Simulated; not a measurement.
# Charge state 0 of Fe_B in BP (F-43m), part 2 of 2

One charge state (0) of a substitutional impurity in BP (F-43m), run in a cell of 54 host atoms with 1 B taken out and 1 Fe put in.

Plane-wave PAW DFT, r2SCAN; relaxation and single points of a defect supercell.

So far: Starting point; Relaxing the atoms, r2SCAN.

## (2) Relaxing the atoms, r2SCAN (continued)

Level of this step: plane-wave PAW DFT, r2SCAN; relaxation of all atoms of a defect supercell; PAW set soft_1.

Step by step:

```tsv
step	energy less that of the first step (eV)	largest force component (eV/Å)
1	0.0000	4.2562
2	-3.5018	1.3456
3	-4.0159	0.1510
4	-4.0205	0.0171
5	-4.0205	0.0171
```

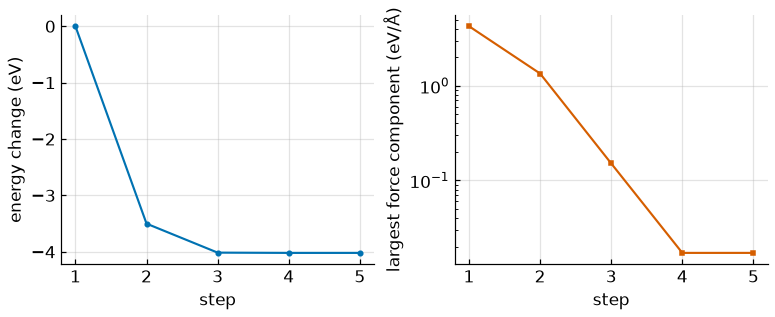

Energy and largest force along the relaxation.

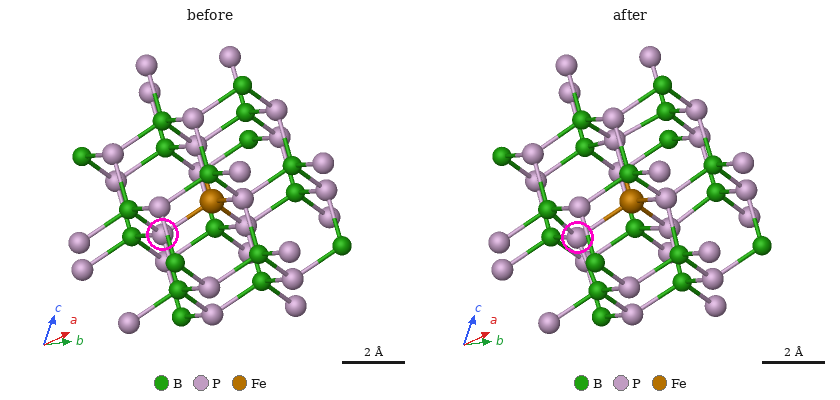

Before and after: the atoms that start within 5 Å of the centre. P22, which moves most, is ringed if it is among them.

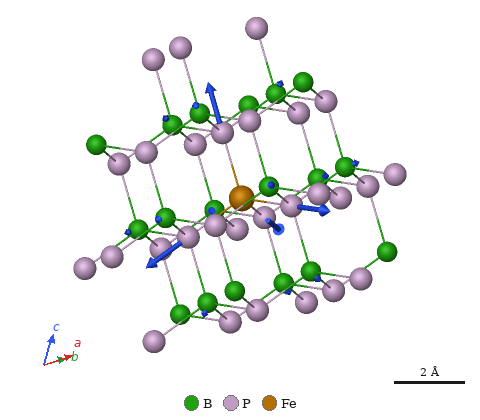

Displacements in the relaxation from the typed sites near the centre, exaggerated, the mean shift taken out; the longest in the cell stands for 0.21 Å.

The atoms that moved most (Å, from the sites as typed, ahead of the random displacement, the mean shift of all atoms taken out):

```tsv
atom	dx	dy	dz	length
P22	-0.122	-0.122	-0.122	0.211
P24	0.118	0.118	-0.116	0.203
P40	-0.115	0.117	0.118	0.202
P28	0.117	-0.116	0.117	0.202
B41	-0.024	0.001	-0.024	0.034
B45	-0.024	-0.024	0.002	0.034
B11	0.003	0.024	0.023	0.033
B37	-0.001	0.024	-0.023	0.033
```

The largest force component ends at 0.0171 eV/Å, within the tolerance of 0.02 eV/Å. The energy fell by 4.02 eV, counted from the randomly displaced start.

Neighbours of Fe47 at the end:

```tsv
atom	distance (Å)
P22	2.165
P24	2.169
P28	2.169
P40	2.170
B29	3.232
B41	3.234
B45	3.234
B25	3.239
B5	3.240
B37	3.240
B35	3.241
B51	3.241
B9	3.241
B43	3.248
B53	3.248
B11	3.249
```

## (3) Single point on the relaxed structure

This run also reports how far each state near the gap is spread, and the spin density at the nuclei.

q0_M5.point/input.yaml

```yaml
crystal:
  checkpoint: "../q0_M5.relax.run"
  host: checkpoint
basis:
  ecutwfc: 500
  xc_grid: 2
hamiltonian:
  xc: r2scan
  pseudopotentials: { kind: paw, paw: { folder: soft_1 } }
kpoints:
  mp_grid: { grid: [2, 2, 2], shift: [0.5, 0.5, 0.5] }
magnetization:
  spin_polarized: true
  initial_magnetization: 5
  spin_locking: { lock_magnetization: hard }
scf:
  occupations: { method: fixed }
  max_iter: 100
output:
  forces: true
  eigenvalues: true
  charged_corrections:
    epsilon: 9.31
    static_epsilon: 9.42
    defect_position: [0.666667, 0.333333, 0.666667]
  eigenstates: { localisation: true }
  populations: true
  efg: {}
checkpoint:
  read: "../q0_M5.relax.run"
  write: "../q0_M5.point.run"
  compress: false
  write_wavefunctions: false
  write_every: 100000
```

The run is started by

```bash
dft run input.yaml --threads 4 --pin off --max-ram 7536MiB --backend cpu --events-out ev --progress --plain --runs-dir out
```

Numbers of over 12 decimals in the logs are rounded to 6 here.

The program printed:

```text
[...]
crystal.checkpoint: the structure is that of <dir>, a `relax` run, at its step 5: its result, under r2scan at a charge of 0 e; 54 atoms read, 1 with a starting moment; crystal.structure_sha256 for this input is
[...]
Crystal: 54 atoms, lattice volume = 630.129 Å³
Basis set: ecut = 500 eV, 16049 PW (Γ), exchange–correlation on 144×144×144 points (8 copies of the dense FFT grid, shifted against one another)
Bands: 171, of which v1, the nominal top of the filled ones, is band 115 counted from 1 (114 counted from 0)
Symmetry: 1 space group operations
[...]
k-points: 4 of 8 (time reversal used)
[...]
Stability of the state it starts from, as read at its close in the collinear treatment: not read, because the mixer in use, unlike msr1, does not test its closes by its own steps (another_mixer); its run was given moments
Starting moments: Σ|m| = 5 μB on 1 of 54 sites; this step starts from the density that it was given
[...]
SCF iter   1: F=—  HF=-29075.815080 eV  |F-HF|=—  |Δ(HF+E_count)|=         —  Δρ=7.27e-7 (↑6.87e-7 ↓7.27e-7)  dr2=1.12e-8  dr2_τ=6.11e-11  dr2_m=1.08e-10  M=5.000 μB ∫|m|=5.063 μB  β_m=1.20  ethr=1.55e-11  ⟨swp⟩=3.5  Hψ=3250  notcnv=0
[...]
SCF iter   2: F=-29075.815080 eV  HF=-29075.815080 eV  |F-HF|=4.05e-9  |Δ(HF+E_count)|=   3.51e-9  Δρ=5.73e-7 (↑5.49e-7 ↓5.73e-7)  dr2=6.97e-9  dr2_τ=3.52e-11  dr2_m=1.53e-11  M=5.000 μB ∫|m|=5.063 μB  ethr=4.91e-12  ⟨swp⟩=2.5  Hψ=2322  notcnv=0
SCF 1 converged in 2 iterations: F = -29075.815080 eV  dr2 = 6.97e-9
[...]
this state was not tested for a lower state beside it, because the mixer in use, unlike msr1, does not test its closes by its own steps (another_mixer; see scf.mixing.algorithm and scf.lower_state_search)
SCF converged after 2 iterations
Magnetization: 5.0000 μB (117.0000 up, 112.0000 down)
Absolute magnetization: 5.0633 μB (∫|ρ↑−ρ↓|, with the PAW one-centre terms)
[...]
Per-site moments (μB) at R_I (Å): [(0.000246491, 0.809371), (0.019071, 0.797596), (0.000175684, 0.809441), [... 51 left out ...]
Free energy (F): -29075.815080 eV
[...]
Internal energy: -29075.815080 eV  (E = F + TS)
E sigma→0 (E₀):  -29075.815080 eV
Fermi energy:    10.091034 (↑ 10.108722, ↓ 9.026398) eV
[...]
--- Forces (eV/Å), atoms counted from 1 ---
  atom   1  B      0.00291902     0.00396316    -0.00192085
  atom   2  P      0.00485276     0.01714686    -0.00060043
  [... 8 atoms left out ...]
  atom  11  B      0.00130674    -0.00064515     0.00228528
  [... 10 atoms left out ...]
  atom  22  P      0.00514215     0.00371402     0.00107022
  [... 1 atom left out ...]
  atom  24  P     -0.00590981     0.00023105     0.00073751
  atom  25  B     -0.00046550     0.01081913    -0.00391538
  [... 2 atoms left out ...]
  atom  28  P      0.00107686     0.00797839     0.00376266
  [... 6 atoms left out ...]
  atom  35  B     -0.00324357    -0.00381534    -0.00288987
  [... 4 atoms left out ...]
  atom  40  P     -0.00184629    -0.00359001    -0.01318091
  [... 2 atoms left out ...]
  atom  43  B     -0.00158593     0.00271846    -0.00801476
  [... 3 atoms left out ...]
  atom  47  Fe    -0.00889124     0.00214402     0.00309873
  [... 5 atoms left out ...]
  atom  53  B      0.00299253    -0.00392810     0.00296107
  [... 1 atom left out ...]
  max |Σ_I F_I| component: 2.12e-3 eV/Å
--- PAW observables at the nuclei: V_zz in 10²¹ V/m², potentials from the cell's mean, atoms counted from 1 ---
  [... 20 lines on atoms farther from the defect left out ...]
  atom  11  B  V_zz =    -0.119056   η = 0.5447   by run symmetry: allowed
            electrostatic potential = -326.148284 V   contact ρ = 485.080937 e/Å³   contact ρ_s (e/Å³): all electrons +0.088811, valence +0.101948
  [... 20 lines on atoms farther from the defect left out ...]
  atom  22  P  V_zz =    -4.270358   η = 0.0021   by run symmetry: allowed
[...]
atom  24  P  V_zz =    -4.599261   η = 0.0294   by run symmetry: allowed
[...]
atom  25  B  V_zz =    -0.121810   η = 0.4191   by run symmetry: allowed
[...]
atom  28  P  V_zz =    -4.596558   η = 0.0325   by run symmetry: allowed
[...]
atom  35  B  V_zz =    -0.123391   η = 0.4239   by run symmetry: allowed
[...]
atom  40  P  V_zz =    -4.589225   η = 0.0259   by run symmetry: allowed
[...]
atom  43  B  V_zz =    -0.118759   η = 0.5711   by run symmetry: allowed
[...]
atom  47  Fe V_zz =    -0.207993   η = 0.2746   by run symmetry: allowed
[...]
atom  53  B  V_zz =    -0.117941   η = 0.5558   by run symmetry: allowed
[...]
--- Band table (eV; the first three rows and the last of 8) ---
[...]
[... further k-points left out ...]
--- Löwdin populations: 54 sites ---
  site symbol       q [e]    m [muB]
     0      B      3.6354     0.0005
     1      P      4.2736     0.0353
  [... 8 atoms left out ...]
    10      B      3.6482     0.0313
  [... 10 atoms left out ...]
    21      P      4.6448     0.2315
  [... 1 atom left out ...]
    23      P      4.6517     0.2309
    24      B      3.6475     0.0310
  [... 2 atoms left out ...]
    27      P      4.6515     0.2307
  [... 6 atoms left out ...]
    34      B      3.6476     0.0310
  [... 4 atoms left out ...]
    39      P      4.6517     0.2309
  [... 2 atoms left out ...]
    42      B      3.6484     0.0313
  [... 3 atoms left out ...]
    46     Fe     15.0745     3.2490
  [... 5 atoms left out ...]
    52      B      3.6483     0.0313
  [... 1 atom left out ...]
  spilling = 0.008652 (of n_electrons = 229.000000)
```

The job ended after 95 s (4 threads of Arm Neoverse N1, shared host; peak memory 3.1 GiB).

States next to the filling edge at the first k-point, on the run's own zero (eigenstates.tsv). The participation number counts the atoms that a state is spread over, of 54; bands count from 0.

```tsv
spin	band	energy (eV)	occupation	participation	largest share on	share
down	106	7.906	1.00	45.4	B5	0.03
down	107	8.246	1.00	41.4	Fe47	0.08
down	108	8.247	1.00	41.3	Fe47	0.08
down	109	8.378	1.00	41.2	Fe47	0.09
down	110	9.026	1.00	44.2	Fe47	0.06
down	111	9.026	1.00	44.1	Fe47	0.06
down	112	10.073	0.00	2.0	Fe47	0.70
down	113	10.074	0.00	2.0	Fe47	0.70
down	114	10.777	0.00	5.5	Fe47	0.39
down	115	11.300	0.00	8.6	Fe47	0.31
down	116	11.302	0.00	8.6	Fe47	0.31
up	111	8.190	1.00	42.9	P48	0.04
up	112	8.822	1.00	42.9	Fe47	0.04
up	113	8.822	1.00	42.9	Fe47	0.04
up	114	9.474	1.00	9.6	Fe47	0.22
up	115	10.107	1.00	11.7	Fe47	0.19
up	116	10.109	1.00	11.7	Fe47	0.19
up	117	11.344	0.00	52.2	P14	0.03
up	118	11.349	0.00	52.0	P50	0.03
up	119	11.350	0.00	52.1	P8	0.03
up	120	11.625	0.00	47.2	P36	0.03
up	121	11.625	0.00	47.2	P52	0.03
```

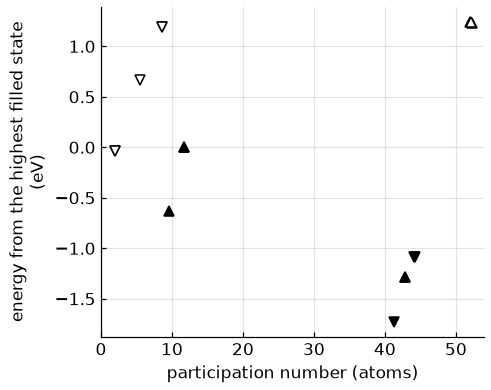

States next to the filling edge at the first k-point: energy against spread. Filled marks are occupied, open marks empty; triangles up and down are the spins.

Under r2SCAN at the first k-point of a 2×2×2 shifted mesh, the highest filled state is spin up, spread over 12 of 54 atoms, and the lowest empty one, 0.04 eV below it, is spin down, spread over 2 of 54 atoms.

Löwdin populations of the atoms near the centre, and their excess over far atoms of the same element, which can also hold differences between inequivalent host sites (the log counts sites from 0):

```tsv
atom	distance from the centre (Å)	electrons	excess
Fe47	0.01	15.074	-
P28	2.16	4.652	0.364
P24	2.16	4.652	0.365
P40	2.17	4.652	0.365
P22	2.18	4.645	0.358
B53	3.24	3.648	0.013
B43	3.24	3.648	0.013
B11	3.24	3.648	0.013
```

The largest moments in the atoms' spheres: Fe47 2.97, P24 0.06, P40 0.06, P28 0.06, P22 0.06, B51 0.02 μB.

Isotropic hyperfine couplings from the contact spin densities (Fermi contact term with core polarisation, no dipolar part), the largest:

```tsv
atom	isotope	distance from the centre (Å)	contact spin density (e/Å³)	A (MHz)
P20	31P	4.94	0.449	24.1
P4	31P	4.94	0.449	24.1
P34	31P	4.94	0.449	24.1
P16	31P	4.94	0.421	22.6
P2	31P	4.94	0.421	22.6
P32	31P	4.94	0.420	22.6
P22	31P	2.18	0.337	18.1
P40	31P	2.17	0.332	17.8
P28	31P	2.16	0.330	17.7
P24	31P	2.16	0.328	17.6
```

From the caveats of place-levels on the r2SCAN run of this state at a 2×2×2 shifted mesh, each cut to its opening words:

- charge 0 (5 μB): its alignment with the host at atomic sites is doubtful: the mean over the far sites moves by +0.0527 eV from their farther parts to their nearer, more than [...]
- charge 0 (5 μB): its moments are held at its close (magnetization.spin_locking), by a field of 0.018 eV a Bohr magneton, and its energy and levels are of the state that this [...]
- charge 0 (5 μB): flagged: stability check not made

## (4) What came out

| Item | Value |
| --- | --- |
| charge | 0 |
| total moment | 5.00 μB, locked in the input |
| energy over the lowest state of this charge, uncorrected | 1.03 eV |
| energy gained in the first finished relaxation of this state as set up | 4.02 eV, from the randomly displaced start |
| largest displacement from the ideal sites | 0.21 Å |
| neighbours of Fe47 | P 2.17, P 2.17, P 2.17, P 2.17, B 3.23, B 3.23, B 3.23, B 3.24, B 3.24, B 3.24, B 3.24, B 3.24, B 3.24, B 3.25 Å |
| move of Fe47 off its site | 0.01 Å |
| highest filled state at the first k-point | spin up, spread over 12 of 54 atoms |
| lowest empty state at the first k-point | 0.04 eV below it, spin down, spread over 2 of 54 atoms |
| largest moment in an atom's sphere | 2.97 μB on Fe47 |
| largest contact hyperfine coupling | 24 MHz (31P, P20) |

In words: At charge 0 the cell relaxes by 4.02 eV from its start (a figure that depends in part on that start) in its first finished relaxation; after the last one (r2SCAN) atoms stand up to 0.21 Å from the ideal sites; at the first k-point the highest filled state is spread over 12 of 54 atoms and the lowest empty one lies 0.04 eV below it. place-levels (r2SCAN) holds charge 0 at 1 μB (lowest), 3 μB (0.68 eV over the lowest) and 5 μB (1.03 eV over the lowest), and puts (+1/0) at 0.36 eV and (0/−1) at 1.29 eV above the valence top, with a gap of 1.41 eV. Another run of this charge, with another spin or start, lies 1.03 eV lower under r2SCAN at a 2×2×2 shifted mesh, so this is not the ground state. The energy fell by 4.020 eV from the randomly displaced start; against the sites as typed, P22 ends farthest off, by 0.21 Å, once the mean shift is taken out. What this leaves open: r2SCAN makes the gap too small and tends to spread out bound carriers.

[Logs are printed without paths, hosts, clocks, repeated set-up lines and the standing remarks that a program may print on its own settings, such as how far it seeks lower states.]

[Hosts, paths, dates, database ids (printed as entryN), source tags and the programs' standing remarks are cut or masked in the printed files.]

[A defect's name tells the site on which it was built; relaxed atoms can leave that site.]

[For some hosts the program warned that the k-mesh of the response run may be too coarse for force constants and the static dielectric constant; such warnings are not shown here.]
